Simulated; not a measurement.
# K: a listed cell, distorted in several ways

A set of self-consistent runs on K under further strains and shifts, to map its energy surface near the listed cell.

Program: an electronic-structure code. Level of theory: DFT PBEsol, scalar-relativistic, plane waves, PAW. These are calculated values, not measurements.

## Step 1: Starting point

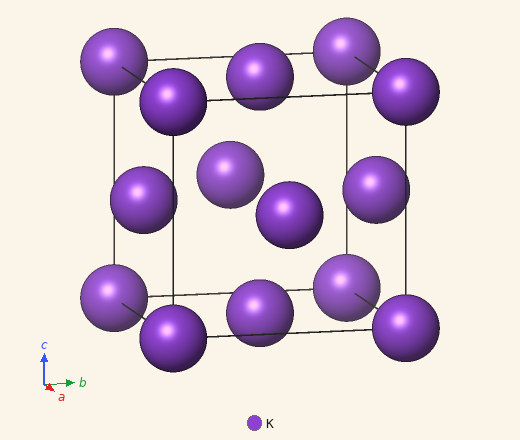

The starting structure, seen slightly off an axis (potassium purple). Atoms on the faces are drawn again on the opposite ones. The cell drawn here is the conventional one.

As a file:

```
K
1.0
     0.00000    3.39187    3.39187
     3.39187    0.00000    3.39187
     3.39187    3.39187    0.00000
K
1
Cartesian
  0.0000 0.0000 0.0000
```

The structure comes from the Materials Project (structure only).

## Step 2: A distortion that keeps the symmetry

What differs from the listed cell: strain xx, yy, zz, yz, xz, xy = +1.8, +1.8, +1.8, +0.0, +0.0, +0.0 %.

input.yaml reads:

```yaml
crystal:
  lattice:
    - [0.0, 3.4521124792, 3.4521124792]
    - [3.4521124792, 0.0, 3.4521124792]
    - [3.4521124792, 3.4521124792, 0.0]
  atoms:
    - { symbol: K, position: [0.0, 0.0, 0.0] }
basis:
  ecutwfc: 420
kpoints:
  mp_grid: { grid: [12, 12, 12] }
hamiltonian:
  xc: pbesol
scf:
  occupations: { method: gaussian, width: 0.1 }
output:
  forces: true
  stress: true
  eigenvalues: true
```

The run is started by

```sh
> dft run input.yaml --threads 1 --pin off --max-ram 1331MiB --backend cpu --events-out ev --progress --plain --runs-dir out
```

The program printed (excerpt; [...] marks lines left out):

```text
Warning: RAYON_NUM_THREADS=1 ignored (pool sized by the plan → 1); use --threads N
[...]
Pseudopotentials: kind: paw
Pseudopotential: K, paw, valence charge 9, recommended cutoff 420 eV (normal), K.paw
Functional definition: PBEsol
[...]
Crystal: 1 atoms, lattice volume = 82.278 Å³
Basis set: ecut = 420 eV, 1639 PW (Γ), exchange–correlation on 72×72×72 points (8 copies of the dense FFT grid, shifted against one another)
Bands: 9, of which v1, the nominal top of the filled ones, is band 5 counted from 1 (4 counted from 0)
Symmetry: 48 space group operations
Space group: Fm-3m (ITA 225), of the structure as read, at distance tolerance 4.3e-5 Å
k-points: 72 of 1728
[...]
SCF iter   1: F=—  HF=-1516.015210 eV  |F-HF|=—  |Δ(HF+E_count)|=         —  Δρ=1.14e-3  dr2=5.60e-4  ethr=1.77e-3  ⟨swp⟩=5.1  Hψ=4731  notcnv=0
[...]
SCF iter   6: F=-1516.014805 eV  HF=-1516.014805 eV  |F-HF|=1.95e-9  |Δ(HF+E_count)|=   2.25e-8  Δρ=1.37e-6  dr2=4.65e-9  ethr=3.81e-10  ⟨swp⟩=2.8  Hψ=2514  notcnv=0
[...]
SCF converged after 6 iterations
Free energy (F): -1516.014805 eV
[...]
E sigma→0 (E₀):  -1516.012815 eV
Entropy (-TS):   -0.003979 eV (-3.979 meV/atom)
Fermi energy:    1.274823 eV
[...]
--- Forces (eV/Å), atoms counted from 1 ---
  atom   1  K      0.00000000     0.00000000    -0.00000000
[...]
--- Stress (GPa, compression-positive) ---
       -0.411697       0.000000       0.000000
        0.000000      -0.411697       0.000000
        0.000000      -0.000000      -0.411697
  P = ⅓ Tr σ = -0.4117 GPa (-4.117 kbar)
--- Band table (eV; the first three rows and the last of 72) ---
  k-point 0: bands = ["-30.7790", "-14.2981", "-14.2981", "-14.2981", "-0.7135", "5.3842", "5.3842", "5.3842", "6.5424"]
[...]
```

It took 3.2 s on 1 thread of an x86-64 CPU, shared host; peak memory 0.37 GiB.

## Step 3: A distortion that keeps the symmetry

The change: strain xx, yy, zz, yz, xz, xy = +2.8, +2.8, +2.8, +0.0, +0.0, +0.0 %.

input.yaml reads:

```yaml
crystal:
  lattice:
    - [0.0, 3.4871166067, 3.4871166067]
    - [3.4871166067, 0.0, 3.4871166067]
    - [3.4871166067, 3.4871166067, 0.0]
  atoms:
    - { symbol: K, position: [0.0, 0.0, 0.0] }
basis:
  ecutwfc: 420
kpoints:
  mp_grid: { grid: [10, 10, 10] }
hamiltonian:
  xc: pbesol
scf:
  occupations: { method: gaussian, width: 0.1 }
output:
  forces: true
  stress: true
  eigenvalues: true
  populations: true
```

The run is started by

```sh
> dft run input.yaml --threads 1 --pin off --max-ram 1331MiB --backend cpu --events-out ev --progress --plain --runs-dir out
```

The program printed (excerpt; [...] marks lines left out):

```text
Warning: RAYON_NUM_THREADS=1 ignored (pool sized by the plan → 1); use --threads N
[...]
Pseudopotentials: kind: paw
Pseudopotential: K, paw, valence charge 9, recommended cutoff 420 eV (normal), K.paw
Functional definition: PBEsol
[...]
Crystal: 1 atoms, lattice volume = 84.807 Å³
Basis set: ecut = 420 eV, 1639 PW (Γ), exchange–correlation on 72×72×72 points (8 copies of the dense FFT grid, shifted against one another)
Bands: 9, of which v1, the nominal top of the filled ones, is band 5 counted from 1 (4 counted from 0)
Symmetry: 48 space group operations
Space group: Fm-3m (ITA 225), of the structure as read, at distance tolerance 4.4e-5 Å
k-points: 47 of 1000
[...]
SCF iter   1: F=—  HF=-1516.007900 eV  |F-HF|=—  |Δ(HF+E_count)|=         —  Δρ=1.11e-3  dr2=5.63e-4  ethr=1.77e-3  ⟨swp⟩=5.1  Hψ=3094  notcnv=0
[...]
SCF iter   6: F=-1516.007458 eV  HF=-1516.007458 eV  |F-HF|=3.00e-11  |Δ(HF+E_count)|=  2.42e-10  Δρ=2.17e-7  dr2=3.48e-11  ethr=1.03e-12  ⟨swp⟩=1.9  Hψ=1525  notcnv=0
[...]
SCF converged after 6 iterations
Free energy (F): -1516.007458 eV
[...]
E sigma→0 (E₀):  -1516.005036 eV
Entropy (-TS):   -0.004845 eV (-4.845 meV/atom)
Fermi energy:    1.151458 eV
[...]
--- Forces (eV/Å), atoms counted from 1 ---
  atom   1  K      0.00000000     0.00000000     0.00000000
[...]
--- Stress (GPa, compression-positive) ---
       -0.467799       0.000000      -0.000000
        0.000000      -0.467799      -0.000000
        0.000000      -0.000000      -0.467799
  P = ⅓ Tr σ = -0.4678 GPa (-4.678 kbar)
--- Band table (eV; the first three rows and the last of 47) ---
  k-point 0: bands = ["-30.9082", "-14.4282", "-14.4282", "-14.4282", "-0.7785", "5.2473", "5.2473", "5.2473", "6.3855"]
[...]
--- Löwdin populations: 1 site ---
  site symbol       q [e]
     0      K      8.9625
  spilling = 0.004166 (of n_electrons = 9.000000)
```

It took 2.9 s on 1 thread of an x86-64 CPU, shared host; peak memory 0.34 GiB.

By site:

| atom | Löwdin electrons |
| --- | --- |
| K1 | 8.96 |

## Step 4: A distortion of lower symmetry

The change: strain xx, yy, zz, yz, xz, xy = +0.0, -2.2, +0.0, +0.8, +2.0, -0.8 %.

Edit input.yaml of step 3 so:

```diff
@@ -2,5 +2,5 @@
   lattice:
-    - [0.0, 3.4871166067, 3.4871166067]
-    - [3.4871166067, 0.0, 3.4871166067]
-    - [3.4871166067, 3.4871166067, 0.0]
+    - [0.0415843607, 3.342080125, 3.4188382069]
+    - [3.4604225677, 0.0, 3.4604225677]
+    - [3.3663320157, 3.2895739338, 0.094090552]
   atoms:
```

The run is started by

```sh
> dft run input.yaml --threads 1 --pin off --max-ram 1331MiB --backend cpu --events-out ev --progress --plain --runs-dir out
```

The program printed (excerpt; [...] marks lines left out):

```text
Warning: RAYON_NUM_THREADS=1 ignored (pool sized by the plan → 1); use --threads N
[...]
Pseudopotentials: kind: paw
Pseudopotential: K, paw, valence charge 9, recommended cutoff 420 eV (normal), K.paw
Functional definition: PBEsol
[...]
Crystal: 1 atoms, lattice volume = 76.288 Å³
Basis set: ecut = 420 eV, 1469 PW (Γ), exchange–correlation on 64×72×64 points (8 copies of the dense FFT grid, shifted against one another)
Bands: 9, of which v1, the nominal top of the filled ones, is band 5 counted from 1 (4 counted from 0)
Symmetry: 4 space group operations
Space group: C2/m (ITA 12), of the structure as read, at distance tolerance 4.2e-5 Å
k-points: 282 of 1000
[...]
SCF iter   1: F=—  HF=-1516.025782 eV  |F-HF|=—  |Δ(HF+E_count)|=         —  Δρ=1.17e-3  dr2=4.94e-4  ethr=1.77e-3  ⟨swp⟩=5.0  Hψ=18599  notcnv=0
[...]
SCF iter   6: F=-1516.025394 eV  HF=-1516.025394 eV  |F-HF|=1.16e-10  |Δ(HF+E_count)|=   2.68e-8  Δρ=1.09e-6  dr2=1.50e-9  ethr=3.00e-10  ⟨swp⟩=3.0  Hψ=10553  notcnv=0
[...]
SCF converged after 6 iterations
Free energy (F): -1516.025394 eV
[...]
E sigma→0 (E₀):  -1516.023299 eV
Entropy (-TS):   -0.004190 eV (-4.190 meV/atom)
Fermi energy:    1.541215 eV
[...]
--- Forces (eV/Å), atoms counted from 1 ---
  atom   1  K      0.00000000     0.00000000     0.00000000
[...]
--- Stress (GPa, compression-positive) ---
       -0.229191       0.027829      -0.093055
        0.027829      -0.214619      -0.027829
       -0.093055      -0.027829      -0.229191
  P = ⅓ Tr σ = -0.2243 GPa (-2.243 kbar)
--- Band table (eV; the first three rows and the last of 282) ---
  k-point 0: bands = ["-30.4457", "-13.9615", "-13.9613", "-13.9609", "-0.5380", "5.5790", "5.7296", "5.9033", "6.8852"]
[...]
--- Löwdin populations: 1 site ---
  site symbol       q [e]
     0      K      8.9663
  spilling = 0.003749 (of n_electrons = 9.000000)
```

It took 15 s on 1 thread of an x86-64 CPU, shared host; peak memory 0.48 GiB.

Site by site:

| atom | Löwdin electrons |
| --- | --- |
| K1 | 8.97 |

## Step 5: Summary of results

```
step                                  case  energy (meV/atom)  pressure (GPa)  largest force (eV/Å)  gap on the mesh (eV)
   2  a distortion that keeps the symmetry               +0.0            -0.4                  0.00                  0.00
   3  a distortion that keeps the symmetry              +7.8*            -0.5                  0.00                  0.00
   4        a distortion of lower symmetry             -10.5*            -0.2                  0.00                  0.00
```

Energies are counted from step 2, with the smearing taken to zero; a star marks another k mesh, which can shift energies by itself, so starred rows don't rank against the others. A gap of 0.00 means none on the mesh at this level.

In words: The distorted cells of the listed formula and level show no gap on the mesh.
